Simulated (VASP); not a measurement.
# Lanthanum with and without spin-orbit coupling, part 4 of 4

Aim: run bands, DOS and a relaxation of Lanthanum twice, without and with spin-orbit coupling. All runs use PBE. Left out of this account: 1 further run (fields: a reference on another mesh). The start is a cell from a database of measured crystal structures.

VASP 6.6.1, plane waves and PAW; the level of theory is named at each step.

Still holding for the runs below: The k-mesh is coarse for a metal.

So far. Step 5 (Density of states (PBE + SOC)): The DOS at the Fermi level goes from 7.85 to 7.82 states/eV/cell, a number that is sensitive to the mesh. The run took 4.6 times the core time, with 56 spinor bands against 36. Of the states within 0.3 eV of the Fermi level, the largest shares in the PAW spheres are La d 34 % and La f 8 %. The rest lies in smaller channels or between the spheres. Step 6 (Full relaxation (PBE)): It ends with forces that vanish by symmetry and a pressure of 0.00 GPa.

**7. Full relaxation (PBE + SOC)**

This step: PBE, spin-orbit coupling; plane waves and PAW (La) (VASP 6.6.1).

The same relaxation with spinors and spin-orbit coupling.

Contents of INCAR:

```
SYSTEM = La
PREC = Accurate
ENCUT = 400
EDIFF = 1E-06
NELM = 100
ISMEAR = -1
SIGMA = 0.05
LREAL = .FALSE.
ALGO = Normal
GGA = PE
LNONCOLLINEAR = .TRUE.
MAGMOM = 0 0 0 0 0 0 0 0 0 0 0 0
NBANDS = 56
GGA_COMPAT = .FALSE.
LASPH = .TRUE.
LSORBIT = .TRUE.
LMAXMIX = 6
LORBIT = 11
LWAVE = .FALSE.
LCHARG = .FALSE.
KPAR = 4
IBRION = 2
NSW = 60
ISIF = 3
EDIFFG = -0.01
```

Contents of POSCAR:

```
La
1.0
    3.7700000000      0.0000000000      0.0000000000
   -1.8850000000      3.2649157723      0.0000000000
    0.0000000000      0.0000000000     12.1590000000
La
4
Direct
    0.0000000000      0.0000000000      0.0000000000
    0.0000000000      0.0000000000      0.5000000000
    0.3333333333      0.6666666667      0.7500000000
    0.6666666667      0.3333333333      0.2500000000
```

Contents of KPOINTS:

```
Automatic mesh
0
Gamma
8 8 3
0 0 0
```

Potentials, in the order of the species: La (PBE family, release 64).

Started as:

```sh
> mpirun -np 4 vasp_ncl
```

The program printed:

```text
[... set-up lines as in an earlier step ...]
 entering main loop
       N       E                     dE             d eps       ncg     rms          rms(c)
[... 17 cycles as in an earlier step ...]
   1 F= -.20759972E+02 E0= -.20734517E+02  d E =-.207600E+02  mag=     0.0000    -0.0000     0.0000
 curvature:   0.00 expect dE= 0.000E+00 dE for cont linesearch  0.000E+00
 trial: gam= 0.00000 g(F)=  0.475E-47 g(S)=  0.172E-02 ort = 0.000E+00 (trialstep = 0.100E+01)
 search vector abs. value=  0.172E-02
 bond charge predicted
       N       E                     dE             d eps       ncg     rms          rms(c)
DAV:   1    -0.207759992132E+02   -0.16027E-01   -0.49491E-01  3056   0.544E+00    0.590E-01
DAV:   2    -0.207647667801E+02    0.11232E-01   -0.49366E-02  3832   0.241E+00    0.298E-01
DAV:   3    -0.207608898606E+02    0.38769E-02   -0.26608E-02  3176   0.131E+00    0.825E-02
DAV:   4    -0.207608997178E+02   -0.98572E-05   -0.29827E-03  3848   0.602E-01    0.260E-02
DAV:   5    -0.207609343551E+02   -0.34637E-04   -0.26253E-04  4008   0.126E-01    0.264E-02
DAV:   6    -0.207609619832E+02   -0.27628E-04   -0.72837E-05  3992   0.664E-02    0.205E-02
DAV:   7    -0.207609705991E+02   -0.86160E-05   -0.31223E-05  3848   0.535E-02    0.597E-03
DAV:   8    -0.207609706826E+02   -0.83513E-07   -0.89157E-06  3648   0.303E-02
   2 F= -.20760971E+02 E0= -.20735647E+02  d E =-.998608E-03  mag=     0.0000     0.0000    -0.0000
 trial-energy change:   -0.000999  1 .order   -0.001020   -0.001720   -0.000321
 step:   1.2600(harm=  1.2295)  dis= 0.00000  next Energy=   -20.761012 (dE=-0.104E-02)
 bond charge predicted
       N       E                     dE             d eps       ncg     rms          rms(c)
DAV:   1    -0.207620171433E+02   -0.10465E-02   -0.33476E-02  3048   0.141E+00    0.155E-01
DAV:   2    -0.207612320779E+02    0.78507E-03   -0.34176E-03  3800   0.642E-01    0.770E-02
DAV:   3    -0.207609737426E+02    0.25834E-03   -0.17668E-03  3208   0.342E-01    0.208E-02
DAV:   4    -0.207609796130E+02   -0.58705E-05   -0.19187E-04  3832   0.153E-01    0.683E-03
DAV:   5    -0.207609831114E+02   -0.34983E-05   -0.15862E-05  3136   0.315E-02    0.657E-03
DAV:   6    -0.207609865512E+02   -0.34399E-05   -0.52994E-06  2848   0.239E-02    0.483E-03
DAV:   7    -0.207609884615E+02   -0.19103E-05   -0.14975E-06  2176   0.205E-02    0.173E-03
DAV:   8    -0.207609883764E+02    0.85083E-07   -0.67946E-07  1896   0.153E-02
   3 F= -.20760988E+02 E0= -.20735695E+02  d E =-.101630E-02  mag=    -0.0000    -0.0000     0.0000
 curvature:  -0.60 expect dE=-0.123E-04 dE for cont linesearch -0.663E-05
 trial: gam= 0.00000 g(F)=  0.116E-46 g(S)=  0.204E-04 ort =-0.137E-03 (trialstep = 0.105E+01)
 search vector abs. value=  0.204E-04
 reached required accuracy - stopping structural energy minimisation
```

The job ended after 6.7 min (4 MPI ranks of AMD EPYC 7R43, shared host; peak memory 2.4 GiB; 26 min of CPU time).

Parts of OUTCAR (step 7):

```text
   NELECT =      44.0000    total number of electrons

 E-fermi :   7.9001

 k-point     1 :       0.0000    0.0000    0.0000
  band No.  band energies     occupation
    ...
     36       6.0262      1.00000
     37       6.0329      1.00000
     38       6.0329      1.00000
     39       6.1431      1.00000
     40       6.1431      1.00000
     41       8.3955      0.00005
     42       8.3955      0.00005
     43       8.5179      0.00000
     44       8.5179      0.00000
     45       9.0806      0.00000
    ...

  Total        0.0290629      0.0290629     -0.0013513      0.0000000      0.0000000      0.0000000
  in kB        0.3142255      0.3142255     -0.0146105      0.0000000      0.0000000      0.0000000
  external PRESSURE =       0.2046135 kB  Pullay stress =       0.0000000 kB

 POSITION                                       TOTAL-FORCE (eV/Angst)
 -----------------------------------------------------------------------------------
     -0.00000      0.00000      0.00000        -0.000000      0.000000     -0.000000
     -0.00000      0.00000      6.05665        -0.000000      0.000000     -0.000000
     -0.00000      2.16994      9.08498        -0.000000     -0.000000      0.000000
      1.87922      1.08497      3.02833         0.000000      0.000000      0.000000
 -----------------------------------------------------------------------------------
    total drift:                               -0.000000      0.000000      0.000000

  FREE ENERGIE OF THE ION-ELECTRON SYSTEM (eV)
  ---------------------------------------------------
  free  energy   TOTEN  =       -20.7609883764 eV

  energy  without entropy=      -20.7104009144  energy(sigma->0) =      -20.73569465

 Spin-Orbit-Coupling matrix elements
 Ion:    1  E_soc:     -0.5975986
 Ion:    2  E_soc:     -0.5975986
 Ion:    3  E_soc:     -0.6001204
 Ion:    4  E_soc:     -0.6001204

 magnetization (x)
# of ion       s       p       d       f       tot
--------------------------------------------------
    1        0.000   0.000   0.000   0.000   0.000
    2        0.000  -0.000   0.000   0.000   0.000
    3        0.000   0.000   0.000  -0.000   0.000
    4        0.000   0.000  -0.000   0.000  -0.000
--------------------------------------------------
tot          0.000  -0.000   0.000   0.000   0.000

 magnetization (y)
# of ion       s       p       d       f       tot
--------------------------------------------------
    1        0.000   0.000   0.000  -0.000   0.000
    2       -0.000   0.000  -0.000   0.000  -0.000
    3       -0.000   0.000   0.000   0.000  -0.000
    4       -0.000   0.000   0.000  -0.000   0.000
--------------------------------------------------
tot         -0.000   0.000   0.000  -0.000   0.000

 magnetization (z)
# of ion       s       p       d       f       tot
--------------------------------------------------
    1       -0.000   0.000   0.000  -0.000  -0.000
    2       -0.000   0.000   0.000   0.000  -0.000
    3        0.000   0.000   0.000   0.000   0.000
    4        0.000   0.000   0.000   0.000   0.000
--------------------------------------------------
tot         -0.000   0.000   0.000   0.000  -0.000

[... 9 parts as in an earlier step ...]

[... 9 further parts left out ...]
```

CONTCAR:

```
La
   1.00000000000000
     3.7584400628240844    0.0000000000000000   -0.0000000000000000
    -1.8792200314120422    3.2549045730392048    0.0000000000000000
    -0.0000000000000000    0.0000000000000000   12.1133009344547826
  La
     4
Direct
     0.0000000000000000    0.0000000000000000    0.0000000000000000
     0.0000000000000000    0.0000000000000000    0.5000000000000000
     0.3333333332999970    0.6666666667000030    0.7500000000000000
     0.6666666667000030    0.3333333332999970    0.2500000000000000
```

The steps of the relaxation:

```csv
step,energy less that of the first step (eV),largest force (eV/Å),pressure (GPa),volume (Å³)
1,0.0000,0.0000,-0.23,149.66
2,-0.0010,0.0000,-0.04,148.49
3,-0.0010,0.0000,0.02,148.19
```

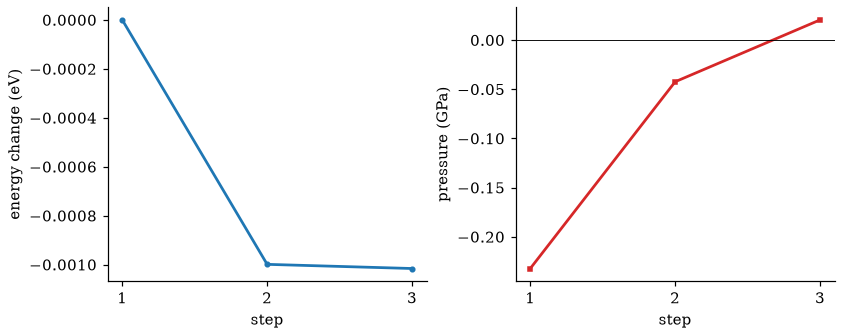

Energy and pressure along the relaxation.

| conventional cell, symmetrised | before | after | change |
| --- | --- | --- | --- |
| a (Å) | 3.770 | 3.758 | -0.3 % |
| b (Å) | 3.770 | 3.758 | -0.3 % |
| c (Å) | 12.159 | 12.113 | -0.4 % |
| volume (Å³/atom) | 37.42 | 37.05 | -1.0 % |

The relaxed structure:

```cif
data_structure
_symmetry_space_group_name_H-M 'P 1'
_symmetry_Int_Tables_number 1
_cell_length_a 3.7584
_cell_length_b 3.7584
_cell_length_c 12.1133
_cell_angle_alpha 90.000
_cell_angle_beta 90.000
_cell_angle_gamma 120.000
_cell_volume 148.19
loop_
_atom_site_label
_atom_site_type_symbol
_atom_site_fract_x
_atom_site_fract_y
_atom_site_fract_z
_atom_site_occupancy
La1 La 0.00000 0.00000 0.00000 1
La2 La 0.00000 0.00000 0.50000 1
La3 La 0.33333 0.66667 0.75000 1
La4 La 0.66667 0.33333 0.25000 1
```

This step gave:

```
bands                           : 56
free energy (TOTEN)             : -20.76 eV
energy at zero smearing         : -20.74 eV
Fermi energy                    : 7.900 eV
pressure                        : 0.02046 GPa
SCF cycles over all ionic steps : 33
```

On-site spin-orbit energy by atom:

| atom | on-site spin-orbit energy (eV) |
| --- | --- |
| La1 | -0.598 |
| La2 | -0.598 |
| La3 | -0.600 |
| La4 | -0.600 |

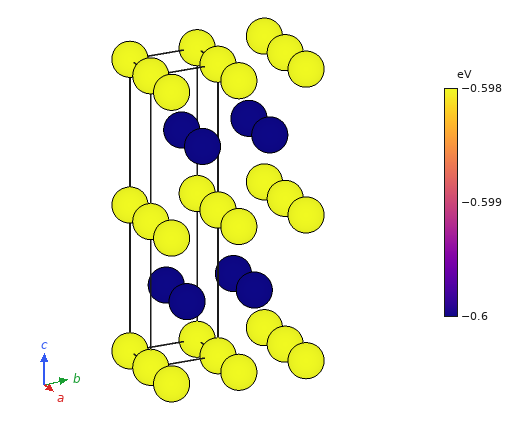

Atoms coloured by on-site spin-orbit energy. 2×2×1 cells are drawn. Some periodic images of atoms are drawn too.

The cell ends at 37.05 Å³/atom, -0.3 % from the run without the coupling. The run took 3.3 times the core time, with 56 spinor bands against 28.

**8. Side by side**

```
                               quantity  without  with spin-orbit coupling
                               gap (eV)     none                      none
                    core minutes, bands       28                        97
DOS at the Fermi level (states/eV/cell)     7.85                      7.82
                      core minutes, DOS      3.7                        17
               relaxed volume (Å³/atom)    37.16                     37.05
               core minutes, relaxation        8                        27
```

**9. Outcome**

| Quantity | Value |
| --- | --- |
| gap (eV), without → with | none → none |
| DOS at the Fermi level (states/eV/cell), without → with | 7.85 → 7.82 |
| relaxed volume (Å³/atom), without → with | 37.16 → 37.05 |

**Reading.** Lanthanum has no gap with or without spin-orbit coupling. The relaxed volume moves by -0.3 %. The spinor runs cost 3.3 to 4.6 times as much, on a shared host. The k-sampling is coarse for a metal, so the Fermi level, pressures and the shape of the cell carry errors.

[Lines on the potential files, build, host, timing and source positions are cut from VASP's logs without a mark.]

[Logs are printed without paths, hosts, clocks, repeated set-up lines and the standing remarks that a program may print on its own settings, such as how far it seeks lower states.]

[Hosts, paths, dates, database ids (printed as entryN), source tags and the programs' standing remarks are cut or masked in the printed files.]

[A measured line is paired with the nearest computed mode of its activity, which favours agreement.]

[In band tables of VASP the shares of atoms and orbitals are scaled to a sum of 1 inside the atoms' spheres.]
